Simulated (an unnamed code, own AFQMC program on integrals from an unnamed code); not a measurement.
**SbH3+ (doublet): AFQMC on the coupled-cluster ladder, def2-SVP**

Aim: compute SbH3+ (doublet) with auxiliary-field quantum Monte Carlo on the same integrals as coupled cluster, and set the energies side by side.

Computed with the unnamed code, Gaussian basis, and an in-house AFQMC program on its integrals; all values are calculated. Level: def2-SVP, frozen cores.

The runs, in order: PBE (unrestricted); r2SCAN (unrestricted); PBE0 (unrestricted); B3LYP (unrestricted); wB97M-V (unrestricted); B2PLYP (unrestricted); CCSD(T) on UHF; CCSDT(Q) on UHF; CCSD(T) on UHF; MP2 on UHF; Phaseless AFQMC, CISD trial on UHF; Phaseless AFQMC, single-determinant trial on UHF; Free-projection AFQMC, CISD trial on UHF; Phaseless AFQMC, CISD trial on UHF.

2 further runs of the same task are left out: 2 that didn't finish.

## Step 1: What is computed

The geometry is a PBE0/def2-TZVP stationary point (not a proven minimum). No spin-orbit coupling is included. Elements past krypton take def2 core potentials.

4 atoms, charge 1, spin multiplicity 2.

Atoms are counted from 1 here; the program's logs count them from 0.

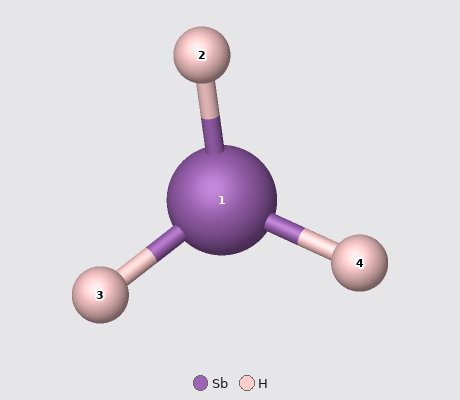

The geometry (antimony purple, hydrogen pink); atoms are numbered from 1 in the order of the file.

## Step 2: PBE (unrestricted)

in.yaml reads:

```yaml
crystal:
  periodic: [false, false, false]
  atoms:
    - {symbol: Sb, position_ang: [0.000036, -0.000016, -0.012964]}
    - {symbol: H, position_ang: [1.587283, 0.013487, 0.526454]}
    - {symbol: H, position_ang: [-0.806950, 1.370107, 0.518114]}
    - {symbol: H, position_ang: [-0.784704, -1.381681, 0.521537]}
basis:
  gaussian: {orbitals: def2-SVP}
total_charge: 1
magnetization: {spin_polarized: true, initial_magnetization: 1}
hamiltonian: {xc: {name: PBE}}
output: {orbitals: {seedname: orbitals}}
```

Command:

```sh
$ dft run in.yaml --threads 1 --pin off --events-out ev --progress --plain --max-ram 1843MiB
```

What it wrote:

```text
Functional definition: PBE
  name "PBE"
  cite "Perdew, Burke & Ernzerhof, Phys. Rev. Lett. 77, 3865 (1996) doi:10.1103/PhysRevLett.77.3865"
  parent pbe
  parameter kappa = 0.804
  parameter beta = 0.06672455060314922
  exchange = pbe_x(kappa = kappa, mu = beta*pi^2/3)
  correlation = pbe_c(beta = beta)
490 factors; their error is unknown
mean field evaluation 1: about -6575.4330 eV, gradient 7.8e0 eV
mean field evaluation 2: about -6575.8538 eV, gradient 4.0e0 eV
mean field evaluation 4: about -6575.9708 eV, gradient 1.9e-1 eV
mean field evaluation 8: about -6575.9651 eV, gradient 1.3e-2 eV
mean field -6575.96506739 eV, -241.6622588775 hartree, gradient 1.2e-5 eV, S^2 0.750969; 0 other end points of the search recorded, 0 dependent functions left out
reference -6575.96509589 eV, -241.6622599248 hartree; 13, 12 occupied and 28, 29 virtual orbitals, 490 factors
Total energy: -6575.96509589 eV, -241.6622599248 hartree
```

It took 1.4 s on 1 thread of Arm Neoverse N1, shared host.

From the report: ⟨S²⟩ of the determinant 0.751 (pure doublet: 0.75).

## Step 3: r2SCAN (unrestricted)

in.yaml, as its differences from that of step 2:

```diff
@@ -11,3 +11,2 @@
 magnetization: {spin_polarized: true, initial_magnetization: 1}
-hamiltonian: {xc: {name: PBE}}
-output: {orbitals: {seedname: orbitals}}
+hamiltonian: {xc: {name: r2SCAN}}
```

Same command.

What it wrote:

```text
Functional definition: r2SCAN
  name "r2SCAN"
  cite "Furness, Kaplan, Ning, Perdew & Sun, J. Phys. Chem. Lett. 11, 8208 (2020) doi:10.1021/acs.jpclett.0c02405"
  cite "Furness, Kaplan, Ning, Perdew & Sun, J. Phys. Chem. Lett. 11, 9248 (2020) doi:10.1021/acs.jpclett.0c03077"
  parent r2scan
  parameter k0 = 0.174
  parameter k1 = 0.065
  parameter a1 = 4.9479
  exchange = r2scan_x(k0 = k0, k1 = k1, a1 = a1)
  correlation = r2scan_c
490 factors; their error is unknown
mean field evaluation 1: about -6578.4991 eV, gradient 6.4e0 eV
mean field evaluation 2: about -6578.7688 eV, gradient 3.0e0 eV
mean field evaluation 4: about -6578.8204 eV, gradient 6.0e-2 eV
mean field evaluation 8: about -6578.8153 eV, gradient 4.3e-3 eV
mean field -6578.81534578 eV, -241.7670046764 hartree, gradient 4.0e-5 eV, S^2 0.752294; 0 other end points of the search recorded, 0 dependent functions left out
reference -6578.81535565 eV, -241.7670050388 hartree; 13, 12 occupied and 28, 29 virtual orbitals, 490 factors
Total energy: -6578.81535565 eV, -241.7670050388 hartree
```

It took 3.4 s on 1 thread of Arm Neoverse N1, shared host.

From the report: ⟨S²⟩ of the determinant 0.752 (pure doublet: 0.75).

## Step 4: PBE0 (unrestricted)

in.yaml, as its differences from that of step 3:

```diff
@@ -11,2 +11,3 @@
 magnetization: {spin_polarized: true, initial_magnetization: 1}
-hamiltonian: {xc: {name: r2SCAN}}
+hamiltonian: {xc: {name: PBE0}}
+output: {orbitals: {seedname: orbitals}}
```

Launched as before.

What it wrote:

```text
Functional definition: PBE0
  name "PBE0"
  cite "Adamo & Barone, J. Chem. Phys. 110, 6158 (1999) doi:10.1063/1.478522"
  cite "Perdew, Burke & Ernzerhof, Phys. Rev. Lett. 77, 3865 (1996) doi:10.1103/PhysRevLett.77.3865"
  parent pbe
  parameter a = 0.25
  parameter kappa = 0.804
  parameter beta = 0.06672455060314922
  exchange = (1 - a)*pbe_x(kappa = kappa, mu = beta*pi^2/3) + a*exact_x
  correlation = pbe_c(beta = beta)
487 factors; integrals over basis functions are off by at most 4.8e-4 eV
mean field evaluation 1: about -6576.1839 eV, gradient 5.5e0 eV
mean field evaluation 2: about -6576.3781 eV, gradient 2.3e0 eV
mean field evaluation 4: about -6576.4035 eV, gradient 3.1e-1 eV
mean field evaluation 8: about -6576.4300 eV, gradient 1.3e-2 eV
mean field evaluation 16: about -6576.4300 eV, gradient 2.6e-5 eV
mean field -6576.42998857 eV, -241.6793444155 hartree, gradient 2.6e-5 eV, S^2 0.751322; 0 other end points of the search recorded, 0 dependent functions left out
reference -6576.43000989 eV, -241.6793451993 hartree; 13, 12 occupied and 28, 29 virtual orbitals, 487 factors
Total energy: -6576.43000989 eV, -241.6793451993 hartree
```

Run time: 1.9 s. Hardware: 1 thread of Arm Neoverse N1, shared host.

From the report: ⟨S²⟩ of the determinant 0.751 (pure doublet: 0.75).

## Step 5: B3LYP (unrestricted)

in.yaml, as its differences from that of step 4:

```diff
@@ -11,3 +11,2 @@
 magnetization: {spin_polarized: true, initial_magnetization: 1}
-hamiltonian: {xc: {name: PBE0}}
-output: {orbitals: {seedname: orbitals}}
+hamiltonian: {xc: {name: B3LYP}}
```

Same command.

What it wrote, shortened:

```text
Functional definition: B3LYP
  name "B3LYP"
  cite "Stephens, Devlin, Chabalowski & Frisch, J. Phys. Chem. 98, 11623 (1994) doi:10.1021/j100096a001"
  cite "Becke, Phys. Rev. A 38, 3098 (1988) doi:10.1103/PhysRevA.38.3098"
  cite "Lee, Yang & Parr, Phys. Rev. B 37, 785 (1988) doi:10.1103/PhysRevB.37.785"
  cite "Vosko, Wilk & Nusair, Can. J. Phys. 58, 1200 (1980) doi:10.1139/p80-159"
[...]
487 factors; integrals over basis functions are off by at most 4.8e-4 eV
[...]
mean field -6578.62708304 eV, -241.7600861481 hartree, gradient 1.5e-5 eV, S^2 0.750822; 0 other end points of the search recorded, 0 dependent functions left out
reference -6578.62726735 eV, -241.7600929215 hartree; 13, 12 occupied and 28, 29 virtual orbitals, 487 factors
Total energy: -6578.62726735 eV, -241.7600929215 hartree
```

Wall time 2 s (1 thread of Arm Neoverse N1, shared host).

From the report: ⟨S²⟩ of the determinant 0.751 (pure doublet: 0.75).

## Step 6: wB97M-V (unrestricted)

in.yaml, as its differences from that of step 5:

```diff
@@ -11,2 +11,3 @@
 magnetization: {spin_polarized: true, initial_magnetization: 1}
-hamiltonian: {xc: {name: B3LYP}}
+hamiltonian: {xc: {name: wB97M-V}}
+output: {orbitals: {seedname: orbitals}}
```

Same command.

What it wrote, shortened:

```text
Functional definition: wB97M-V
  name "wB97M-V"
  cite "Mardirossian & Head-Gordon, J. Chem. Phys. 144, 214110 (2016) doi:10.1063/1.4952647"
  cite "Becke, J. Chem. Phys. 107, 8554 (1997) doi:10.1063/1.475007"
  cite "Vydrov & Van Voorhis, J. Chem. Phys. 133, 244103 (2010) doi:10.1063/1.3521275"
  # Of w^i u^j: cxij and so on, Table III.
[...]
  gx(w, u) = 1 - cx + cx01*u + cx10*w
  gss(w, u) = css00 + css04*u^4 + css10*w + css20*w^2 + css43*w^4*u^3
  gos(w, u) = cos00 + cos10*w + (cos20 + cos21*u)*w^2 + (cos60 + cos61*u)*w^6
[...]
      + integral(e_c_pw_mod_opposite_spin*gos(b97_w_opposite, b97_u_opposite)) + vv10(b, c)
487 factors; integrals over basis functions are off by at most 4.8e-4 eV
134 factors; integrals over basis functions are off by at most 6.3e-6 eV
[...]
mean field -6574.88539609 eV, -241.6225816889 hartree, gradient 1.0e-5 eV, S^2 0.751054; 0 other end points of the search recorded, 0 dependent functions left out
reference -6574.88542860 eV, -241.6225828835 hartree; 13, 12 occupied and 28, 29 virtual orbitals, 487 factors
Total energy: -6574.88542860 eV, -241.6225828835 hartree
```

It took 8.5 s on 1 thread of Arm Neoverse N1, shared host.

From the report: ⟨S²⟩ of the determinant 0.751 (pure doublet: 0.75).

## Step 7: B2PLYP (unrestricted)

in.yaml, as its differences from that of step 6:

```diff
@@ -11,3 +11,3 @@
 magnetization: {spin_polarized: true, initial_magnetization: 1}
-hamiltonian: {xc: {name: wB97M-V}}
-output: {orbitals: {seedname: orbitals}}
+hamiltonian: {xc: {name: B2PLYP}}
+correlation: {electrons: outside_noble_gas}
```

The command is unchanged.

What it wrote, shortened:

```text
Functional definition: B2PLYP
  name "B2PLYP"
  cite "Grimme, J. Chem. Phys. 124, 034108 (2006) doi:10.1063/1.2148954"
  cite "Becke, Phys. Rev. A 38, 3098 (1988) doi:10.1103/PhysRevA.38.3098"
  cite "Lee, Yang & Parr, Phys. Rev. B 37, 785 (1988) doi:10.1103/PhysRevB.37.785"
[...]
487 factors; integrals over basis functions are off by at most 4.8e-4 eV
[...]
mean field -6567.59307093 eV, -241.3545936823 hartree, gradient 1.6e-6 eV, S^2 0.751630; 0 other end points of the search recorded, 0 dependent functions left out
9 core orbitals not correlated: weight in the atoms' cores, before any rotation towards them, 0.999 or more for the frozen orbitals, at most 0.000 for the correlated occupied ones
reference -6567.59318811 eV, -241.3545979887 hartree; 4, 3 occupied and 28, 29 virtual orbitals, 487 factors
second order -2.95494210 eV of doubles, -0.00000000 eV of singles
Total energy: -6568.39102248 eV, -241.3839178608 hartree
```

Run time: 2 s. Hardware: 1 thread of Arm Neoverse N1, shared host.

From the report: ⟨S²⟩ of the determinant 0.752 (pure doublet: 0.75).

## Step 8: CCSD(T) on UHF

in.yaml, as its differences from that of step 7:

```diff
@@ -11,3 +11,2 @@
 magnetization: {spin_polarized: true, initial_magnetization: 1}
-hamiltonian: {xc: {name: B2PLYP}}
-correlation: {electrons: outside_noble_gas}
+correlation: {method: ccsd_t, electrons: outside_noble_gas, hamiltonian_folder: ham}
```

Same command.

What it wrote, shortened:

```text
Functional definition: HF
  name "HF"
  cite "Fock, Z. Phys. 61, 126 (1930) doi:10.1007/BF01340294"
  parent pbe
[...]
487 factors; integrals over basis functions are off by at most 4.8e-4 eV
[...]
mean field -6548.86585317 eV, -240.6663811232 hartree, gradient 8.4e-7 eV, S^2 0.753436; 0 other end points of the search recorded, 0 dependent functions left out
9 core orbitals not correlated: weight in the atoms' cores, before any rotation towards them, 0.999 or more for the frozen orbitals, at most 0.000 for the correlated occupied ones
reference -6548.86585317 eV, -240.6663811232 hartree; 4, 3 occupied and 28, 29 virtual orbitals, 487 factors
second order -2.33848049 eV of doubles, -0.00000000 eV of singles
cycle   1  -2.81101825 eV  change   -4.7e-1 eV  update   5.4e-2
[...]
cycle   9  -3.01561017 eV  change    4.2e-6 eV  update   5.8e-6
perturbative correction -0.05999618 eV, -0.0022048191 hartree
Total energy: -6551.94145952 eV, -240.7794075721 hartree
```

It took 1.2 s on 1 thread of Arm Neoverse N1, shared host.

From the report: ⟨S²⟩ of the determinant 0.753 (pure doublet: 0.75); correlation -3.0756 eV; T1 0.011; largest double amplitude 0.04.

This run also writes the integrals to the folder ham.

## Step 9: CCSDT(Q) on UHF

in.yaml, as its differences from that of step 8:

```diff
@@ -11,2 +11,2 @@
 magnetization: {spin_polarized: true, initial_magnetization: 1}
-correlation: {method: ccsd_t, electrons: outside_noble_gas, hamiltonian_folder: ham}
+correlation: {method: ccsdt_q, electrons: outside_noble_gas}
```

Same command.

What it wrote, shortened:

```text
Functional definition: HF
  name "HF"
  cite "Fock, Z. Phys. 61, 126 (1930) doi:10.1007/BF01340294"
  parent pbe
[...]
873 factors; integrals over basis functions are off by at most 1.6e-7 eV
[...]
mean field -6548.86592459 eV, -240.6663837480 hartree, gradient 7.8e-7 eV, S^2 0.753436; 0 other end points of the search recorded, 0 dependent functions left out
9 core orbitals not correlated: weight in the atoms' cores, before any rotation towards them, 0.999 or more for the frozen orbitals, at most 0.000 for the correlated occupied ones
reference -6548.86592459 eV, -240.6663837480 hartree; 4, 3 occupied and 28, 29 virtual orbitals, 873 factors
second order -2.33849288 eV of doubles, -0.00000000 eV of singles
cycle   1  -2.81101919 eV  change   -4.7e-1 eV  update   5.8e-2
[...]
cycle  13  -3.09317716 eV  change    5.8e-7 eV  update   2.2e-7
perturbative correction -0.00127730 eV, -0.0000469399 hartree
Total energy: -6551.96037905 eV, -240.7801028518 hartree
```

It took 12 s on 1 thread of Arm Neoverse N1, shared host.

From the report: ⟨S²⟩ of the determinant 0.753 (pure doublet: 0.75); correlation -3.0945 eV; T1 0.011; largest double amplitude 0.05.

## Step 10: CCSD(T) on UHF

in.yaml, as its differences from that of step 9:

```diff
@@ -8,5 +8,5 @@
 basis:
-  gaussian: {orbitals: def2-SVP}
+  gaussian: {orbitals: def2-TZVPP}
 total_charge: 1
 magnetization: {spin_polarized: true, initial_magnetization: 1}
-correlation: {method: ccsdt_q, electrons: outside_noble_gas}
+correlation: {method: ccsd_t, electrons: outside_noble_gas}
```

The command is unchanged.

What it wrote, shortened:

```text
Functional definition: HF
  name "HF"
  cite "Fock, Z. Phys. 61, 126 (1930) doi:10.1007/BF01340294"
  parent pbe
[...]
680 factors; integrals over basis functions are off by at most 8.4e-4 eV
[...]
mean field -6549.18839014 eV, -240.6782341385 hartree, gradient 8.3e-6 eV, S^2 0.754754; 0 other end points of the search recorded, 0 dependent functions left out
9 core orbitals not correlated: weight in the atoms' cores, before any rotation towards them, 0.999 or more for the frozen orbitals, at most 0.000 for the correlated occupied ones
reference -6549.18839014 eV, -240.6782341385 hartree; 4, 3 occupied and 79, 80 virtual orbitals, 680 factors
second order -2.97847423 eV of doubles, -0.00000000 eV of singles
cycle   1  -3.45780476 eV  change   -4.8e-1 eV  update   5.5e-2
[...]
cycle  10  -3.66770223 eV  change   -3.4e-6 eV  update   2.5e-6
perturbative correction -0.09017641 eV, -0.0033139220 hartree
Total energy: -6552.94626878 eV, -240.8163336312 hartree
```

Run time: 6 s. Hardware: 1 thread of Arm Neoverse N1, shared host; peak memory 0.36 GiB.

From the report: ⟨S²⟩ of the determinant 0.755 (pure doublet: 0.75); correlation -3.7579 eV; T1 0.012; largest double amplitude 0.04.

## Step 11: MP2 on UHF

in.yaml, as its differences from that of step 10:

```diff
@@ -8,5 +8,5 @@
 basis:
-  gaussian: {orbitals: def2-TZVPP}
+  gaussian: {orbitals: "def2-QZVPP.json"}
 total_charge: 1
 magnetization: {spin_polarized: true, initial_magnetization: 1}
-correlation: {method: ccsd_t, electrons: outside_noble_gas}
+correlation: {method: mp2, electrons: outside_noble_gas}
```

Same command.

What it wrote:

```text
Functional definition: HF
  name "HF"
  cite "Fock, Z. Phys. 61, 126 (1930) doi:10.1007/BF01340294"
  parent pbe
  exchange = exact_x
  correlation = 0
1015 factors; integrals over basis functions are off by at most 1.1e-3 eV
mean field evaluation 1: about -6548.6298 eV, gradient 8.0e0 eV
mean field evaluation 2: about -6548.6312 eV, gradient 8.0e0 eV
mean field evaluation 4: about -6549.2265 eV, gradient 1.4e0 eV
mean field evaluation 8: about -6549.2441 eV, gradient 1.6e-3 eV
mean field -6549.24409792 eV, -240.6802813615 hartree, gradient 8.7e-6 eV, S^2 0.755097; 0 other end points of the search recorded, 0 dependent functions left out
9 core orbitals not correlated: weight in the atoms' cores, before any rotation towards them, 0.999 or more for the frozen orbitals, at most 0.000 for the correlated occupied ones
reference -6549.24409792 eV, -240.6802813615 hartree; 4, 3 occupied and 159, 160 virtual orbitals, 1015 factors
second order -3.21163333 eV of doubles, -0.00000000 eV of singles
Total energy: -6552.45573125 eV, -240.7983067095 hartree
```

Wall time 7 s (1 thread of Arm Neoverse N1, shared host); peak memory 0.29 GiB.

From the report: ⟨S²⟩ of the determinant 0.755 (pure doublet: 0.75).

## Step 12: Phaseless AFQMC, CISD trial on UHF

It reads the integrals that the CCSD(T) run on this determinant wrote.

Command:

```sh
$ afqmc ham --method phaseless --trial cisd --walkers 60 --populations 1 --least-time 40 --time-step 0.005 --steps-per-block 50 --equilibration-blocks 28 --max-blocks 300 --target-error 0.00032 --factor-cut 1e-05 --start spin_pure --seed 9490 --release-times 0.24,0.51,0.99,1.62,2.4 --release-step 0.03 --release-every 4 --taylor-order 6
```

What it wrote:

```text
orbitals 32  electrons 4 3  factors 263 of 487
reference energy -240.66638112 Eh
CCSD correlation -0.11082173 Eh in 10 cycles, weight of the determinant in the CISD state 0.9285
energy of the start -240.777183 Eh
 block  time / (1/Eh)  mean weight  energy / Eh
     1     0.250  1.0002  -240.776583
     2     0.500  0.9998  -240.776720
     3     0.750  0.9988  -240.777484
     4     1.000  1.0018  -240.778412
     5     1.250  0.9994  -240.778350
     6     1.500  1.0000  -240.778671
     7     1.750  1.0003  -240.778137
     8     2.000  1.0002  -240.779080
     9     2.250  0.9982  -240.778510
    10     2.500  0.9999  -240.778480
    13     3.250  1.0005  -240.779809
    17     4.250  0.9994  -240.779123
    21     5.250  1.0016  -240.779489
    25     6.250  0.9985  -240.778907
    29     7.250  1.0011  -240.779969
    33     8.250  0.9997  -240.779162
    37     9.250  1.0010  -240.780031
    41    10.250  0.9983  -240.781249
    45    11.250  1.0003  -240.780547
    49    12.250  1.0004  -240.779472
    53    13.250  1.0011  -240.779508
    57    14.250  1.0006  -240.780528
    61    15.250  1.0002  -240.779155
    65    16.250  1.0001  -240.778432
    69    17.250  1.0000  -240.778958
    73    18.250  1.0001  -240.780743
    77    19.250  0.9983  -240.779636
    81    20.250  1.0006  -240.779576
    85    21.250  1.0009  -240.779126
    89    22.250  1.0001  -240.780884
    93    23.250  1.0001  -240.779459
    97    24.250  0.9999  -240.777840
   101    25.250  0.9995  -240.778485
   105    26.250  1.0007  -240.780417
   109    27.250  0.9980  -240.779856
   113    28.250  1.0003  -240.779700
   117    29.250  0.9997  -240.780859
   121    30.250  0.9990  -240.780101
   125    31.250  1.0005  -240.779696
   129    32.250  0.9990  -240.779085
   133    33.250  1.0011  -240.779265
   137    34.250  0.9992  -240.779486
   141    35.250  1.0008  -240.779727
   145    36.250  1.0002  -240.779710
   149    37.250  1.0005  -240.780529
   153    38.250  0.9998  -240.779984
   157    39.250  1.0002  -240.779734
   161    40.250  1.0013  -240.781559
   165    41.250  1.0002  -240.780685
   169    42.250  0.9998  -240.780464
   173    43.250  1.0007  -240.780832
   177    44.250  1.0003  -240.779602
   181    45.250  0.9995  -240.781250
   185    46.250  0.9995  -240.780240
blocks merged  error / Eh  count
     1  0.000074  160
     2  0.000094  80
     4  0.000114  40
     8  0.000131  20
    16  0.000154  10
released: time / (1/Eh)  energy / Eh  error  mean overlap
  0.24  -240.779898  0.000183  1.0052
  0.51  -240.779940  0.000156  1.0126
  0.99  -240.780117  0.000188  1.0080
  1.62  -240.779811  0.000115  1.0270
  2.40  -240.779718  0.000109  1.0488
energy -240.779956 +/- 0.000131 Eh
```

Energy -6551.9564 ± 0.0036 eV. Caveats: constraint bias not in the error.

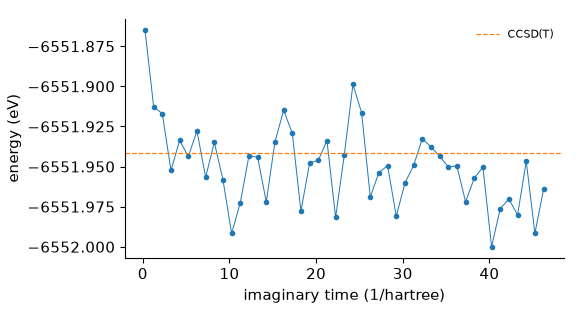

Block energies along the walk.

[end of part 1 of 2]
